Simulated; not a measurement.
# Angle-resolved view of bilayer T-GeI2, part 4 of 4

Wanted: the bands by layer, the work function or ionisation potential, and valence spectra of bilayer T-GeI2. Spin–orbit coupling is left out of the bands unless a step names it.

DFT, PBEsol, plane-wave PAW, default files, scalar-relativistic.

So far, gap on the k-mesh (eV): step 2 (relaxing the atoms) 1.95; step 4 (field of 0.05 V/Å) 1.94; step 5 (field of 0.1 V/Å) 1.93; step 6 (field of 0.2 V/Å) 1.87; step 7 (field of 0.3 V/Å) 1.80.

### Step 8. Field of 0.4 V/Å

A field of 0.4 V/Å is put across the sheets, as a gate would, with the atoms held; the dipole correction keeps the images out.

The input, input.yaml:

```yaml
crystal:
  lattice:
    - [4.1300000002, 0.0, 0.0]
    - [-2.0650000001, 3.5766849178, 0.0]
    - [0.0, 0.0, 25.185]
  atoms:
    - { symbol: I, position: [0.3333333333, 0.6666666667, 0.7004005678] }
    - { symbol: Ge, position: [0.0, 0.0, 0.6310210216] }
    - { symbol: I, position: [0.6666666667, 0.3333333333, 0.5616307522] }
    - { symbol: I, position: [0.3333333333, 0.6666666667, 0.4383692478] }
    - { symbol: Ge, position: [0.0, 0.0, 0.3689789784] }
    - { symbol: I, position: [0.6666666667, 0.3333333333, 0.2995994322] }
kpoints:
  mp_grid: { grid: [6, 6, 1] }
  band_path:
    path:
      - [0.3333333333333, 0.3333333333333, 0.0]
      - [0.0, 0.0, 0.0]
      - [0.5, 0.0, 0.0]
      - [0.3333333333333, 0.3333333333333, 0.0]
    npoints: 16
scf:
  occupations: { method: fermi_dirac, width: 0.02 }
  n_extra_bands: 12
hamiltonian:
  xc: pbesol
  pseudopotentials: { kind: paw }
output:
  forces: true
  write_potential: true
  volumetric_format: []
  fatbands: true
efield:
  axis: 3
  dipole_correction: true
  amplitude: 0.4
```

Run with:

```
$ dft run input.yaml --threads 4 --pin off --max-ram 11264MiB --backend cpu --events-out ev --progress --plain --runs-dir out
```

Numbers of over 12 decimals in the logs are rounded to 6 here.

Output:

```text
[...]
Crystal: 6 atoms, lattice volume = 372.025 Å³
Basis set: ecut = 420 eV, 7189 PW (Γ), exchange–correlation on 60×60×360 points (8 copies of the dense FFT grid, shifted against one another)
Bands: 60, of which v1, the nominal top of the filled ones, is band 48 counted from 1 (47 counted from 0)
Symmetry: 6 space group operations
k-points: 7 of 36 (time reversal used)
[...]
SCF iter  10: F=-38238.150285 eV  HF=-38238.150285 eV  |F-HF|=2.07e-8  |Δ(HF+E_count)|=   8.34e-8  Δρ=2.07e-6  dr2=3.25e-8  ethr=1.04e-10  p=0.373 e·Å  D=1.81e-1 V/Å  ΔV_dip=-4.56 eV  dr2_dipole=1.44e-10  V_vac-E_F(+/−)=6.58/2.33 eV  ⟨swp⟩=17.9  Hψ=3320  notcnv=0
SCF 1 converged in 10 iterations: F = -38238.150285 eV  dr2 = 3.25e-8
[...]
SCF converged after 10 iterations
Free energy (F): -38238.150285 eV
[...]
Internal energy: -38238.150285 eV  (E = F + TS)
E sigma→0 (E₀):  -38238.150285 eV
Fermi energy:    1.935329 eV
Dipole field:    D = 0.181223 V/Å  (p = 0.372583 e·Å, saw-weighted, corrected)
Work function:   not extracted (applied field tilts the vacuum); planar V_es + V_field profile in the machine report
[...]
--- Forces (eV/Å), atoms counted from 1 ---
  atom   1  I      0.00000000    -0.00000000     0.00686556
  atom   2  Ge     0.00000000     0.00000000     0.14371392
  atom   3  I      0.00000000     0.00000000    -0.02028112
  atom   4  I     -0.00000000    -0.00000000    -0.08301949
  atom   5  Ge     0.00000000    -0.00000000     0.07816904
  atom   6  I     -0.00000000     0.00000000    -0.12545583
  max |Σ_I F_I| component: 7.92e-6 eV/Å
--- Band table (eV; the first three rows and the last of 7) ---
  k-point 0: bands = [... 44 lower, 0.0589, 0.1100, 0.1100, 0.8836, 2.7800, 3.1861, 3.3427, 3.3427, ... 8 higher]
  k-point 1: bands = [... 44 lower, -0.2413, 0.1577, 0.6432, 1.0548, 3.1538, 3.6380, 3.6747, 3.9422, ... 8 higher]
  k-point 2: bands = [... 44 lower, -0.4719, -0.0394, -0.0387, 0.4171, 3.4583, 3.9515, 4.0549, 4.2001, ... 8 higher]
  k-point 6: bands = [... 44 lower, -0.5303, -0.4695, 0.0706, 0.6863, 3.9463, 3.9910, 4.6076, 4.7684, ... 8 higher]
```

Wall time 40 s (4 threads of Arm Neoverse V1, shared host); peak memory 1.1 GiB; 2.6 min of CPU time.

This step gave:

```
free energy                         : -38238.1503 eV
Fermi energy                        : 1.935 eV
gap on the k-mesh                   : 1.725 eV
gap on the path                     : 1.699 eV
least direct gap on the path        : 1.896 eV
valence top on path                 : 0.0266 eV
dipole of the cell along the normal : 0.373 e*A
```

The electronic bands at the labelled points (eV, zero at the valence-band maximum; v1 is the highest filled band, c1 the lowest empty one):

| point | v4 | v3 | v2 | v1 | c1 | c2 | c3 | c4 |
| --- | --- | --- | --- | --- | --- | --- | --- | --- |
| K | -1.58 | -1.52 | -0.98 | -0.37 | 2.89 | 2.94 | 3.55 | 3.71 |
| Γ | -1.00 | -0.94 | -0.94 | -0.17 | 1.73 | 2.13 | 2.29 | 2.29 |
| M | -1.65 | -1.47 | -1.21 | -0.92 | 2.37 | 2.88 | 2.98 | 3.07 |
| K | -1.58 | -1.52 | -0.98 | -0.37 | 2.89 | 2.94 | 3.55 | 3.71 |

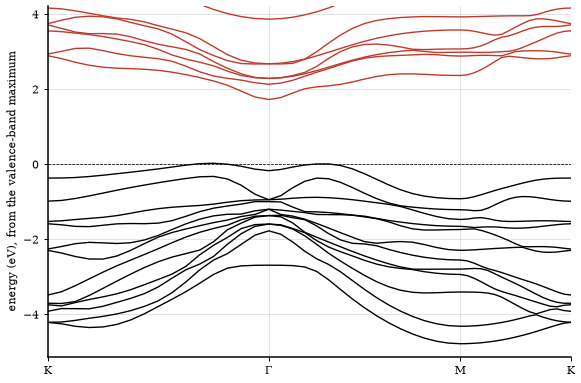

Electronic bands along the path; lines of filled and empty bands in two colours.

The two runs compared:

| quantity | this run | base run | difference |
| --- | --- | --- | --- |
| gap on the k-mesh (eV) | 1.7252 | 1.9465 | -0.221 |

The two runs differ clearly in the gap on the k-mesh: 1.73 eV against 1.95 eV.

### Step 9. What came out

- ionisation potential: 5.56 eV
- electron affinity (Kohn–Sham): 3.61 eV

The valence top of bilayer T-GeI2 lies 5.56 eV below the vacuum and the lowest empty level 3.61 eV. The gap on the path is indirect, from a point between K and Γ to Γ. At 21.2 eV the valence spectrum has its highest listed peaks within 10.7 eV at 0.6 eV (I 5p), 1.5 eV (I 5p), 1.9 eV (I 5p), 3.2 eV (I 5p) and 4.1 eV (I 5p). At 1486.7 eV the valence spectrum has its highest listed peaks within 13 eV at 1.5 eV (I 5p), 1.9 eV (I 5p), 3.2 eV (I 5p), 7.8 eV (Ge 4s) and 12.2 eV (I 5s), and the deeper Ge 3d line at 24.3 eV is higher still (without the spin–orbit splitting that a measurement shows). The shell named is the one with most of the intensity, cross sections included, not always the one with most states there. In the main run, from 1486.7 eV towards hard X-rays the I 5s share grows by 26 points, as its cross section falls more slowly with photon energy than those of the shells it gains on. With a field of 0.4 V/Å along the normal, the gap moves from 1.95 to 1.73 eV. The in-plane lattice is the parent's, not this functional's own, and band edges are sensitive to such strain. Semilocal functionals put filled localised shells such as Ge 3d too near the top of the filled states. Spin–orbit coupling is left out, which matters for the heavy atoms here. The affinity uses the Kohn–Sham gap, which is too small, so the true affinity is lower and the true ionisation potential usually higher.

[Logs are printed without paths, hosts, clocks, repeated set-up lines and the standing remarks that a program may print on its own settings, such as how far it seeks lower states.]

[Hosts, paths, dates, database ids (printed as entryN), source tags and the programs' standing remarks are cut or masked in the printed files.]

[Maps of the electrostatic potential energy from the program leave out the sawtooth potential of an applied field or a dipole correction, so their vacuum need not be flat; work functions include it.]
